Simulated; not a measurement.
## Levels of theory for the phonons of WC (Fm-3m)

Which level is worth its cost for the vibrations of WC (Fm-3m)?

Calculated with an electronic-structure code; DFT PBEsol, scalar-relativistic, plane waves, PAW, in the first sound run; inputs show where later runs differ.

### Step 1. Set-up

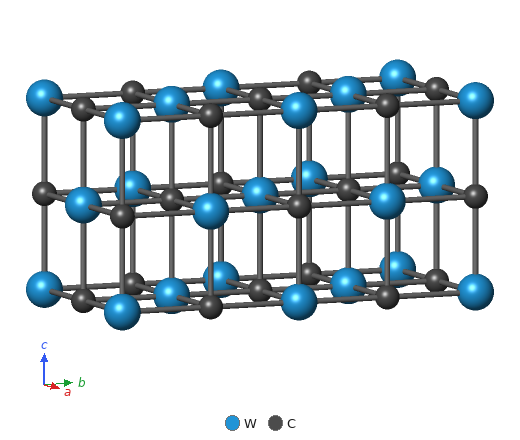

The cell as given, slightly off an axis (tungsten blue, carbon dark grey). 1×2×1 cells are drawn. This picture shows the conventional cell, with its axes. Some periodic images of atoms are drawn too.

### Step 2. Rough relaxation

The start is far from rest, so a relaxation with loose tolerances brings it close first.

The input, input.yaml:

```yaml
crystal:
  lattice:
    - [0.0, 2.192684, 2.192684]
    - [2.192684, 0.0, 2.192684]
    - [2.192684, 2.192684, 0.0]
  atoms:
    - { symbol: W, position: [0.0, 0.0, 0.0] }
    - { symbol: C, position: [0.5, 0.5, 0.5] }
kpoints:
  mp_grid: { grid: [8, 8, 8] }
hamiltonian:
  xc: pbesol
scf:
  occupations: { method: gaussian, width: 0.1 }
output:
  forces: true
  stress: true
  eigenvalues: true
relax:
  adjacent_minimum: "off"
  f_tol: 0.05
  max_steps: 80
  cell: { stress_tol: 0.5 }
```

Command:

```sh
dft run input.yaml --threads 4 --pin off --max-ram 7168MiB --backend cpu --events-out ev --progress --plain --runs-dir out
```

Numbers of over 12 decimals in the logs are rounded to 6 here.

Log:

```text
The last accepted step is kept in <dir> (removed where the run ends without a failure and the disk answers)
Engine: dft, aarch64-unknown-linux-gnu
Pseudopotentials: kind: paw
Pseudopotential: W, paw, valence charge 14, recommended cutoff 420 eV (normal), W.paw
Pseudopotential: C, paw, valence charge 4, recommended cutoff 420 eV (normal), C.paw
Functional definition: PBEsol
  exchange = pbesol_x
[...]
--- Relaxed structure (3 steps of the walk, 3 accepted, 1 SCFs on fresh bases) ---
  F+E_penalty+E_count = -10502.81429053 eV   max|allowed force component| = 1.611e-30 eV/Å   (the final SCF, on the basis selected at the relaxed cell)
  cell:  # Å, volume = 20.5430 Å³
    - [0, 2.173759, 2.173759]
    - [2.173759, 0, 2.173759]
    - [2.173759, 2.173759, 0]
  atoms:
    - { symbol: W, position: [0, 0, 0] }
    - { symbol: C, position: [0.5, 0.5, 0.5] }
[key lines of the parts left out:]
SCF converged after 7 iterations
Free energy (F): -10502.814291 eV
Fermi energy:    22.393174 eV
P = ⅓ Tr σ = -0.2726 GPa (-2.726 kbar)
```

It took 1.4 s on 4 threads of Arm Neoverse V2, shared host; peak memory 0.28 GiB; 3.9 s of CPU time.

The steps of the relaxation:

```tsv
step	energy less that of the first step (eV)	largest force component (eV/Å)	pressure (GPa)	volume (Å³)
1	0.0000	0.0000	-9.79	21.08
2	-0.0148	0.0000	5.08	20.27
3	-0.0183	0.0000	-0.22	20.54
4*	-0.0172	0.0000	-0.27	20.54
```

Relaxation steps marked * repeat the geometry before them on a plane-wave basis chosen anew for their cell, so energy and pressure can jump there.

The run keeps the 48 symmetry operations that it works with, so distortions that break them were not tested.

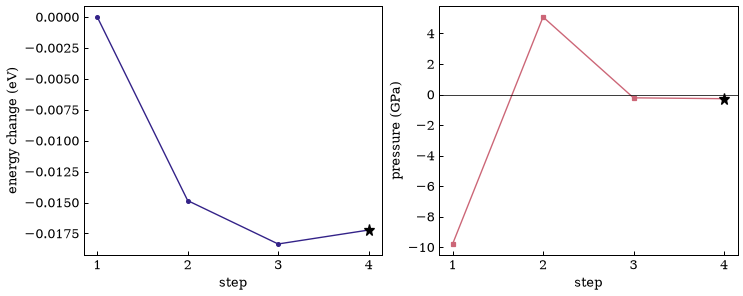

Energy and pressure along the relaxation. Stars mark steps on a basis chosen anew.

```tsv
conventional cell, symmetrised	before	after	change
a (Å)	4.385	4.348	-0.9 %
b (Å)	4.385	4.348	-0.9 %
c (Å)	4.385	4.348	-0.9 %
volume (Å³/atom)	10.54	10.27	-2.6 %
```

The relaxed structure:

```cif
data_structure
_symmetry_space_group_name_H-M 'P 1'
_symmetry_Int_Tables_number 1
_cell_length_a 3.0742
_cell_length_b 3.0742
_cell_length_c 3.0742
_cell_angle_alpha 60.000
_cell_angle_beta 60.000
_cell_angle_gamma 60.000
_cell_volume 20.54
loop_
_atom_site_label
_atom_site_type_symbol
_atom_site_fract_x
_atom_site_fract_y
_atom_site_fract_z
_atom_site_occupancy
W1 W 0.00000 0.00000 0.00000 1
C2 C 0.50000 0.50000 0.50000 1
```

This step gave:

```yaml
pressure: -0.2726 GPa
volume_per_atom: 10.27 Å³
gap_on_the_k_mesh: 0 eV
```

In this step the volume went from 10.54 to 10.27 Å³/atom.

### Step 3. Relaxation

Harmonic phonons are second derivatives at a point where the forces vanish, and they are wanted at zero stress, so atoms and cell are relaxed first.

The input, input.yaml:

```yaml
crystal:
  lattice:
    - [0.0, 2.1737591709, 2.1737591709]
    - [2.1737591709, 0.0, 2.1737591709]
    - [2.1737591709, 2.1737591709, 0.0]
  atoms:
    - { symbol: W, position: [0.0, 0.0, 0.0] }
    - { symbol: C, position: [0.5, 0.5, 0.5] }
kpoints:
  mp_grid: { grid: [14, 14, 14] }
hamiltonian:
  xc: pbesol
scf:
  occupations: { method: gaussian, width: 0.1 }
output:
  forces: true
  stress: true
  eigenvalues: true
  write_density: true
  write_potential: true
  elf: true
  volumetric_format: npy
relax:
  adjacent_minimum: "off"
  f_tol: 0.005
  max_steps: 80
  cell: { stress_tol: 0.05 }
```

Log:

```text
[...]
Crystal: 2 atoms, lattice volume = 20.543 Å³
Basis set: ecut = 420 eV, 411 PW (Γ), exchange–correlation on 48×48×48 points (8 copies of the dense FFT grid, shifted against one another)
Bands: 13, of which v1, the nominal top of the filled ones, is band 9 counted from 1 (8 counted from 0)
Symmetry: 48 space group operations
[...]
k-points: 104 of 2744
[...]
SCF iter   1: F=—  HF=-10502.826938 eV  |F-HF|=—  |Δ(HF+E_count)|=         —  Δρ=6.69e-3  dr2=7.72e-3  ethr=1.77e-3  ⟨swp⟩=5.0  Hψ=14989  notcnv=0  defer=91
[...]
SCF iter   6: F=-10502.825284 eV  HF=-10502.825284 eV  |F-HF|=4.00e-11  |Δ(HF+E_count)|=   1.15e-8  Δρ=1.49e-6  dr2=1.35e-10  ethr=1.60e-10  ⟨swp⟩=9.6  Hψ=10249  notcnv=0
SCF 1 converged in 6 iterations: F = -10502.825284 eV  dr2 = 1.35e-10
[...]
relax step   1: F+E_penalty+E_count = -10502.82528368 eV  Δ(F+E_penalty+E_count) = +0.000e0 eV  max|allowed force component| = 4.832e-30 eV/Å  Δτ_max = 0.0000 Å  P = -0.546 GPa  Ω = 20.543 Å³  (6 SCF iters, dr2 threshold 1.00e-7 eV, accepted)
Crystal: 2 atoms, lattice volume = 20.502 Å³
Bands: 17, of which v1, the nominal top of the filled ones, is band 9 counted from 1 (8 counted from 0)
[...]
SCF iter   6: F=-10502.825407 eV  HF=-10502.825407 eV  |F-HF|=1.82e-12  |Δ(HF+E_count)|=  1.82e-12  Δρ=4.67e-8  dr2=3.36e-13  ethr=1.00e-12  ⟨swp⟩=4.1  Hψ=6403  notcnv=0
SCF 2 converged in 6 iterations: F = -10502.825407 eV  dr2 = 3.36e-13
relax step   2: F+E_penalty+E_count = -10502.82540730 eV  Δ(F+E_penalty+E_count) = -1.236e-4 eV  max|allowed force component| = 1.578e-30 eV/Å  Δτ_max = 0.0000 Å  P = +0.232 GPa  Ω = 20.502 Å³  energy of the carried Pulay correction = +8.354e-5 eV  (6 SCF iters, dr2 threshold 2.00e-7 eV, accepted)
Crystal: 2 atoms, lattice volume = 20.514 Å³
[...]
SCF iter   6: F=-10502.825391 eV  HF=-10502.825391 eV  |F-HF|=1.82e-12  |Δ(HF+E_count)|=    0.00e0  Δρ=1.41e-8  dr2=3.15e-14  ethr=1.00e-12  ⟨swp⟩=3.8  Hψ=5854  notcnv=0
SCF 3 converged in 6 iterations: F = -10502.825391 eV  dr2 = 3.15e-14
relax step   3: F+E_penalty+E_count = -10502.82539116 eV  Δ(F+E_penalty+E_count) = +1.614e-5 eV  max|allowed force component| = 1.026e-29 eV/Å  Δτ_max = 0.0000 Å  P = -0.001 GPa  Ω = 20.514 Å³  energy of the carried Pulay correction = +5.864e-5 eV  (6 SCF iters, dr2 threshold 1.34e-7 eV, accepted)
[...]
SCF iter   7: F=-10502.825305 eV  HF=-10502.825305 eV  |F-HF|=1.82e-12  |Δ(HF+E_count)|=  5.46e-12  Δρ=3.01e-10  dr2=2.24e-17  ethr=1.00e-12  ⟨swp⟩=2.1  Hψ=4379  notcnv=0
SCF 4 converged in 7 iterations: F = -10502.825305 eV  dr2 = 2.24e-17
relax step   4: F+E_penalty+E_count = -10502.82530546 eV  Δ(F+E_penalty+E_count) = +8.570e-5 eV  max|allowed force component| = 1.814e-29 eV/Å  Δτ_max = 0.0000 Å  P = -0.004 GPa  Ω = 20.514 Å³  stress off target by 4.45e-3 GPa  SCF on the basis re-selected at this cell (its energy is not comparable with the rows above)  (7 SCF iters)
[...]
SCF converged after 7 iterations
Free energy (F): -10502.825305 eV
[...]
Internal energy: -10502.818782 eV  (E = F + TS)
E sigma→0 (E₀):  -10502.822044 eV
Entropy (-TS):   -0.006523 eV (-3.262 meV/atom)
Fermi energy:    22.267634 eV
[...]
--- Stress (GPa, compression-positive) ---
       -0.004448      -0.000000      -0.000000
       -0.000000      -0.004448       0.000000
       -0.000000       0.000000      -0.004448
  P = ⅓ Tr σ = -0.0044 GPa (-0.044 kbar)
--- Band table (eV; the first three rows and the last of 104) ---
  k-point 0: bands = [... 5 lower, 19.4242, 19.4242, 19.4242, 21.2265, 21.2265, 21.2265, 21.2930, 21.2930, ... 4 higher]
  k-point 1: bands = [... 5 lower, 18.9070, 19.2832, 19.2832, 20.1594, 20.1594, 21.4508, 22.7921, 22.7921, ... 4 higher]
  k-point 2: bands = [... 5 lower, 17.8250, 18.3695, 18.3695, 20.2408, 20.2408, 21.7906, 24.4779, 24.4779, ... 4 higher]
  k-point 103: bands = [... 5 lower, 15.9814, 16.0627, 16.1756, 22.2107, 23.3542, 24.6884, 25.8232, 27.5200, ... 4 higher]
--- Relaxed structure (3 steps of the walk, 3 accepted, 1 SCFs on fresh bases) ---
[...]
cell:  # Å, volume = 20.5144 Å³
    - [0, 2.172749, 2.172749]
    - [2.172749, 0, 2.172749]
    - [2.172749, 2.172749, 0]
  atoms:
    - { symbol: W, position: [0, 0, 0] }
    - { symbol: C, position: [0.500000, 0.500000, 0.500000] }
```

The job ended after 2.9 s (4 threads; peak memory 0.33 GiB; 9.9 s of CPU time).

Little changed from the start: no atom moved by 0.005 Å and no cell edge by 0.1 %.

This step gave:

| Quantity | Value |
| --- | --- |
| pressure | -0.004448 GPa |
| volume per atom | 10.26 Å³ |

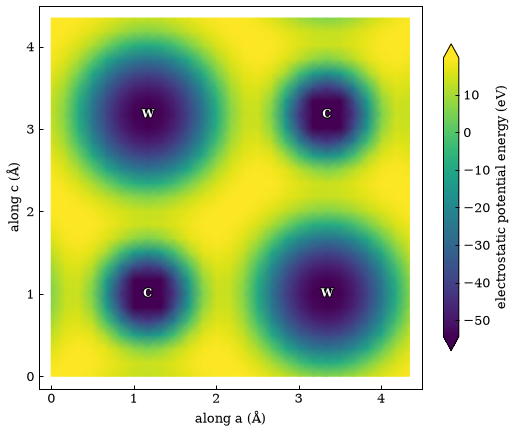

Electrostatic potential energy in the ac plane of the conventional cell at fractional y = 0.000, with atoms of W and C within 0.2 Å of it. With pseudopotentials it is smooth inside the atoms' cores, unlike the true potential. The map starts off the cell's origin, so that atoms lie inside it.

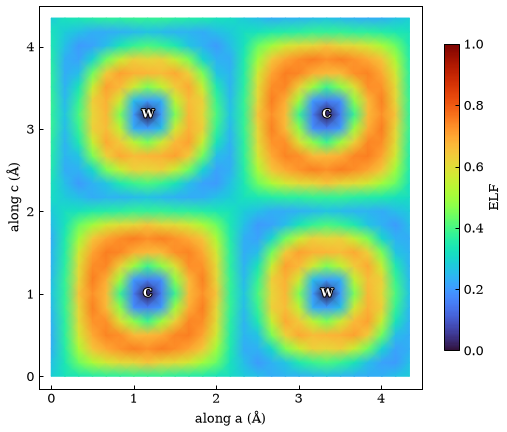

ELF in the ac plane of the conventional cell at fractional y = 0.000, with atoms of W and C within 0.2 Å of it. It is the smooth field of the valence electrons, not physical close to the nuclei. The map starts off the cell's origin, so that atoms lie inside it.

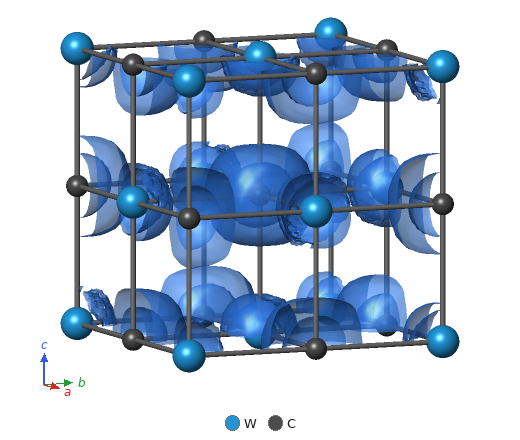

Surface of ELF = 0.67.

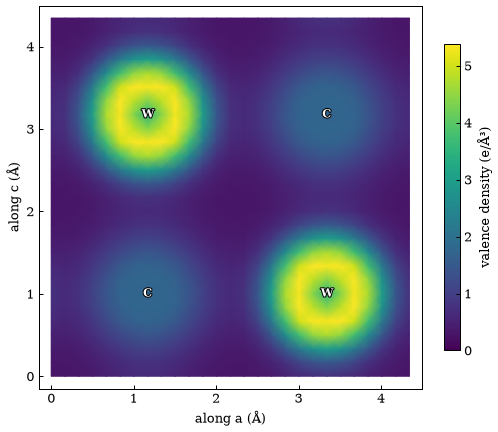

Valence density in the ac plane of the conventional cell at fractional y = 0.000, with atoms of W and C within 0.2 Å of it. It is the smooth field of the valence electrons, not physical close to the nuclei. The map starts off the cell's origin, so that atoms lie inside it.

In this step the volume went from 10.27 to 10.26 Å³/atom.

### Step 4. Relaxing to small forces for the phonons

Phonons need a cell at rest on their own settings, so the relaxation is repeated with tight tolerances on forces and stress on the k mesh and occupations of the first response run.

The input, input.yaml:

```yaml
crystal:
  lattice:
    - [0.0, 2.1727491445, 2.1727491445]
    - [2.1727491445, 0.0, 2.1727491445]
    - [2.1727491445, 2.1727491445, 0.0]
  atoms:
    - { symbol: W, position: [0.0, 0.0, 0.0] }
    - { symbol: C, position: [0.5, 0.5, 0.5] }
kpoints:
  mp_grid: { grid: [16, 16, 16] }
hamiltonian:
  xc: pbesol
scf:
  occupations: { method: methfessel_paxton, width: 0.15 }
output:
  forces: true
  stress: true
  eigenvalues: true
relax:
  adjacent_minimum: "off"
  f_tol: 0.001
  max_steps: 60
  cell: { stress_tol: 0.01 }
```

Log:

```text
[...]
Crystal: 2 atoms, lattice volume = 20.514 Å³
Basis set: ecut = 420 eV, 411 PW (Γ), exchange–correlation on 48×48×48 points (8 copies of the dense FFT grid, shifted against one another)
Bands: 13, of which v1, the nominal top of the filled ones, is band 9 counted from 1 (8 counted from 0)
Symmetry: 48 space group operations
[...]
k-points: 145 of 4096
[...]
k-point 144: bands = [... 5 lower, 15.8301, 16.1065, 16.1065, 22.8087, 22.8087, 24.6969, 25.9143, 27.4806, ... 4 higher]
--- Relaxed structure (3 steps of the walk, 3 accepted, 1 SCFs on fresh bases) ---
[...]
cell:  # Å, volume = 20.5111 Å³
    - [0, 2.172632, 2.172632]
    - [2.172632, 0, 2.172632]
    - [2.172632, 2.172632, 0]
  atoms:
    - { symbol: W, position: [0, 0, 0] }
    - { symbol: C, position: [0.5, 0.5, 0.5] }
[key lines of the parts left out:]
SCF converged after 4 iterations
Free energy (F): -10502.825610 eV
Fermi energy:    22.342001 eV
P = ⅓ Tr σ = 0.0002 GPa (0.002 kbar)
```

Wall time 3.2 s (4 threads); peak memory 0.35 GiB; 11 s of CPU time.

Little changed from the start: no atom moved by 0.005 Å and no cell edge by 0.1 %.

Numbers from this step:

```yaml
pressure: 2.11e-4 GPa
```

The forces vanish by symmetry and the pressure is 0.000 GPa, within the tolerances set. The cell now holds 10.26 Å³/atom.

### Step 5. Phonons at this level, level PBEsol, PAW

Phonons at the base level, against which the other rungs are read.

The input, input.yaml:

```yaml
crystal:
  lattice:
    - [0.0, 2.1726322117, 2.1726322117]
    - [2.1726322117, 0.0, 2.1726322117]
    - [2.1726322117, 2.1726322117, 0.0]
  atoms:
    - { symbol: W, position: [0.0, 0.0, 0.0] }
    - { symbol: C, position: [0.5, 0.5, 0.5] }
kpoints:
  mp_grid: { grid: [16, 16, 16] }
hamiltonian:
  xc: pbesol
scf:
  occupations: { method: methfessel_paxton, width: 0.15 }
output:
  eigenvalues: true
phonons:
  method: dfpt
  qmesh: [2, 2, 2]
  temperatures: { t_max: 1000, t_step: 50 }
  qpath:
    path:
      - [[0.0, 0.0, 0.0], [0.5, 0.0, 0.5], [0.625, 0.25, 0.625]]
      - [[0.375, 0.375, 0.75], [0.0, 0.0, 0.0], [0.5, 0.5, 0.5], [0.5, 0.25, 0.75], [0.5, 0.0, 0.5]]
    npoints: 10
```

Log:

```text
[...]
Crystal: 2 atoms, lattice volume = 20.511 Å³
Basis set: ecut = 420 eV, 411 PW (Γ), exchange–correlation on 48×48×48 points (8 copies of the dense FFT grid, shifted against one another)
Bands: 13, of which v1, the nominal top of the filled ones, is band 9 counted from 1 (8 counted from 0)
Symmetry: 48 space group operations
k-points: 145 of 4096
[...]
SCF iter   1: F=—  HF=-10502.827463 eV  |F-HF|=—  |Δ(HF+E_count)|=         —  Δρ=6.88e-3  dr2=8.35e-3  ethr=1.77e-3  ⟨swp⟩=5.0  Hψ=20476  notcnv=0  defer=95
[...]
SCF iter   7: F=-10502.825610 eV  HF=-10502.825610 eV  |F-HF|=3.64e-12  |Δ(HF+E_count)|=  2.36e-11  S|Δr|=    0.00e0  Δρ=2.50e-7  dr2=5.65e-12  ethr=1.00e-12  ⟨swp⟩=9.9  Hψ=11853  notcnv=0
SCF 1 converged in 7 iterations: F = -10502.825610 eV  dr2 = 5.65e-12
[...]
SCF iter   3: F=-10502.825610 eV  HF=-10502.825610 eV  |F-HF|=3.64e-12  |Δ(HF+E_count)|=  3.64e-12  S|Δr|=    0.00e0  Δρ=1.88e-7  dr2=5.67e-12  ethr=1.00e-12  ⟨swp⟩=1.3  Hψ=4726  notcnv=0
SCF 2 converged in 3 iterations: F = -10502.825610 eV  dr2 = 5.67e-12
phonons: the bands overlap, so this run is a metal and interpolates without the dipole-dipole term. If the crystal is really an insulator or semiconductor, its LO-TO splitting is missing
NSCF: frozen V_eff on 145 k-points
[...]
DFPT response loops at q = (0, 0, 0) (fractional): preconditioner auto → Kerker (q_TF=auto, 2.670 Å⁻¹) (partly filled bands, converged f_vac=0.000); β = 1.00, the filter's whole step (`scf.mixing.beta` (0.50) is not read by the response loops under this deck's `scf.mixing.preconditioner`; to damp them name `kerker` or `kerker_dos`, under which they read `scf.mixing.beta`, and type it under 1.00, their step now; both keys bind the ground state too); Broyden in place of MSR1
[...]
SCF converged after 7 iterations
[...]
Free energy (F): -10502.825610 eV
[...]
Internal energy: -10502.825172 eV  (E = F + TS)
E sigma→0 (E₀):  -10502.825501 eV
Entropy (-TS):   -0.000438 eV (-0.219 meV/atom)
Fermi energy:    22.342001 eV
[...]
--- Band table (eV; the first three rows and the last of 145) ---
  k-point 0: bands = [... 5 lower, 19.4296, 19.4296, 19.4296, 21.2272, 21.2272, 21.2272, 21.2989, 21.2989, ... 4 higher]
  k-point 1: bands = [... 5 lower, 19.0203, 19.3434, 19.3434, 20.2416, 20.2416, 21.4101, 22.5939, 22.5939, ... 4 higher]
  k-point 2: bands = [... 5 lower, 18.1237, 18.6345, 18.6345, 20.1522, 20.1522, 21.7111, 24.0506, 24.0506, ... 4 higher]
  k-point 144: bands = [... 5 lower, 15.8301, 16.1065, 16.1065, 22.8087, 22.8087, 24.6969, 25.9143, 27.4806, ... 4 higher]
--- Phonons (Γ-DFPT): 2 representative perturbations + reference (Σ response iterations 6) ---
  ASR residual: 1.254e-4 → 0.000e0 eV/Å²; symmetrization residual: 4.006e-8 eV/Å²
  ASR residual per site (eV/Å²): 5.50e-5 1.25e-4
  Γ frequencies (cm⁻¹): 0.00 0.00 0.00 413.03 413.03 413.03
--- Phonons (arbitrary-q DFPT): 3 irreducible q on the 2×2×2 mesh ---
  q = [0.0000, 0.0000, 0.0000] (star 1, of the zone-centre solve; hermiticity 1.13e-8, symmetrization 3.03e-13): -0.00 0.00 0.00 413.03 413.03 413.03
  q = [0.0000, 0.0000, -0.5000] (star 4, 2 solved perturbations on 1098 of 4096 k-point pairs; hermiticity 1.86e-14, symmetrization 6.00e-14): 51.82 51.82 137.48 619.62 619.62 690.03
  q = [0.0000, -0.5000, -0.5000] (star 3, 4 solved perturbations in 1940 linear systems a pass and spin channel, the states on 621 of 4096 k-point pairs; hermiticity 2.41e-7, symmetrization 5.71e-14): -153.87 51.06 51.06 535.98 554.86 554.86
  sum rule: each row above includes the acoustic sum rule's correction from the zone centre's row sums; it moved no ω² by more than (1.69 cm⁻¹)²
  mesh force constants: q→R imaginary residual 5.24e-17; ASR residual 1.254e-4 → 0.000e0 eV/Å²; symmetrization residual 8.882e-15 eV/Å²
  interpolated dispersion: 62 rows × 6 modes
  density of states and harmonic sums: on the 24×24×24 q-mesh, interpolated from the force constants of a 2×2×2 supercell (no non-analytic term)
  largest difference from the sums on the solved wave vectors: F 8.87e-3 eV, S 1.07e-5 and C_V 5.83e-6 eV/K
  zero-point energy: 0.118237 eV/cell   skipped modes (ω ≤ 0): 298, of them read as no rigid motion or as one in doubt: 295 (7.706e-1 modes/cell left out, lowest -153.87 cm⁻¹)   left out of the sums: 1.28e-1 of the cell's modes: C_V's classical limit lies that fraction below 3 k_B per atom; for a crystal, a wire or a layer, F and S can be off by more, and a phonons.interpolated_qmesh denser along its periods is the remedy for the sampling
```

The job ended after 38 s (4 threads; peak memory 1.1 GiB).

This step gave:

- sum-rule residual before enforcement: 1.25e-4 eV/Å²
- lowest frequency on the path: -153.9 cm⁻¹
- point group: m-3m
- highest frequency on the path or at a solved wavevector: 690.0 cm⁻¹
- highest optical mode at the zone centre (no LO-TO term): 413.0 cm⁻¹
- lowest optical zone-centre mode: 413.0 cm⁻¹
- lowest mode on the q mesh (acoustic modes at Γ apart): -153.9 cm⁻¹

Patterns of degenerate modes are one choice out of their space. Modes at Γ, with each element's share of the kinetic energy:

```tsv
mode	frequency (cm⁻¹)	symmetry	W %	C %
1	0.0	acoustic	94	6
2	0.0	acoustic	94	6
3	0.0	acoustic	94	6
4	413.0	T1u	6	94
5	413.0	T1u	6	94
6	413.0	T1u	6	94
```

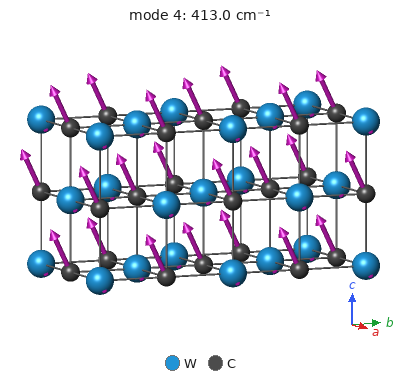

Displacement patterns of mode 4 at Γ; arrows are exaggerated. 1×2×1 conventional cells are drawn. Some periodic images of atoms are drawn too.

Interpolated from a 2×2×2 q mesh, rough between the solved points. Phonon branches along the path, in cm⁻¹:

```tsv
point	branch 1	branch 2	branch 3	branch 4	branch 5	branch 6
Γ	0	0	0	413	413	413
X	-154	51	51	536	555	555
U	-118	59	97	577	583	603
jump to K	-118	59	97	577	583	603
Γ	0	0	0	413	413	413
L	52	52	138	620	620	690
W	-91	-91	123	590	590	590
X	-154	51	51	536	555	555
```

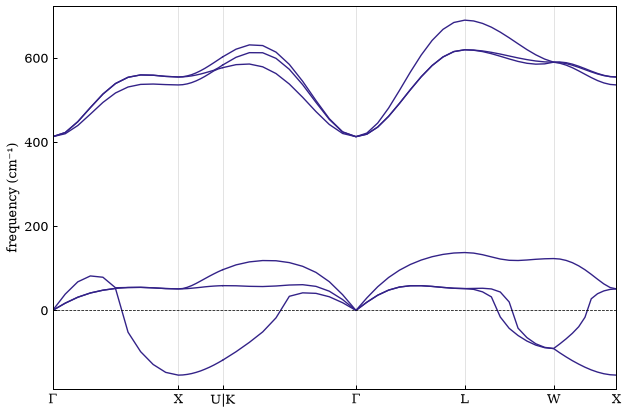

Phonon branches along the path.

Acoustic zeros apart, the lowest mode solved is imaginary, 153.9i cm⁻¹, so the energy falls along it.

(Continued in part 2 of 2.)

[Logs are printed without paths, hosts, clocks, repeated set-up lines and the standing remarks that a program may print on its own settings, such as how far it seeks lower states.]

[Hosts, paths, dates, database ids (printed as entryN), source tags and the programs' standing remarks are cut or masked in the printed files.]
